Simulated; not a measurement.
# Band structures of ZnF₂, ZnCl₂ and ZnBr₂

ZnF₂, ZnCl₂ and ZnBr₂ in single layers of one structure, each from a PBE calculation by the program. They differ in one element alone, F, Cl and Br, which stand in one column of the periodic table. Each panel has its zero at its own valence-band top.

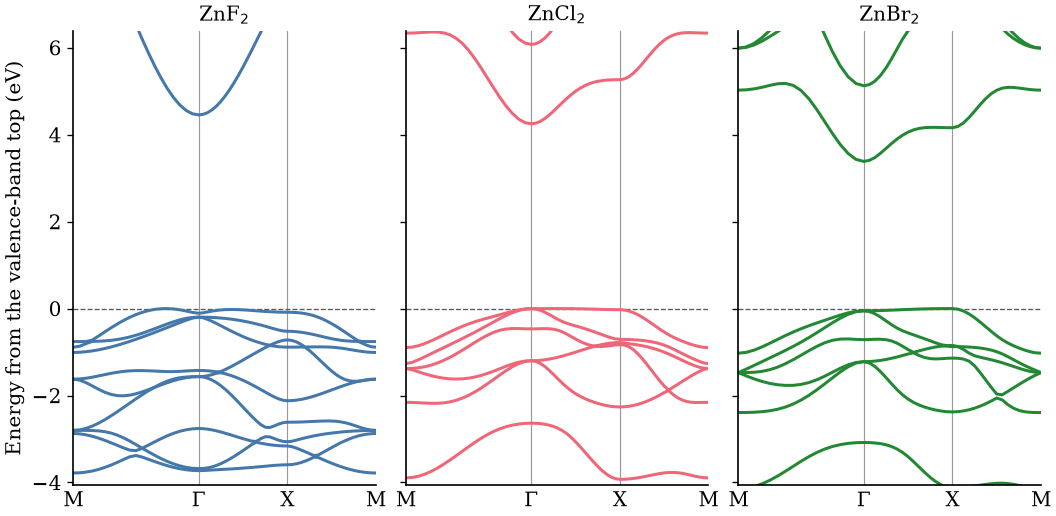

| compound | a (Å) | gap on the path (eV) | kind | valence top | conduction bottom |
| --- | --- | --- | --- | --- | --- |
| ZnF₂ | 3.41 | 4.46 | indirect | between Γ and M (about 25 % of the way from Γ) | Γ |
| ZnCl₂ | 3.73 | 4.25 | nearly direct | between Γ and X (about 15 % of the way from Γ) | Γ |
| ZnBr₂ | 3.91 | 3.38 | indirect | X | Γ |

From ZnF₂ to ZnBr₂ the gap falls at each step, from 4.46 to 3.38 eV. ZnF₂ is indirect, ZnCl₂ is nearly direct and ZnBr₂ is indirect. Spin–orbit coupling is left out, which matters most for the heaviest of them.

What the underlying runs cost (SCF and bands, PBE, 3 atoms, cutoff 420 eV), on shared hosts:

| formula | k-mesh | hardware | wall time |
| --- | --- | --- | --- |
| ZnF2 | 7×7×1 | 4 threads of AMD EPYC 7B13 (Zen 3) | 2.5 s |
| ZnCl2 | 7×7×1 | 4 threads of Intel Xeon 6975P-C (Granite Rapids) | 2 s |
| ZnBr2 | 6×6×1 | 4 threads of Arm Neoverse V1 | 4.3 s |
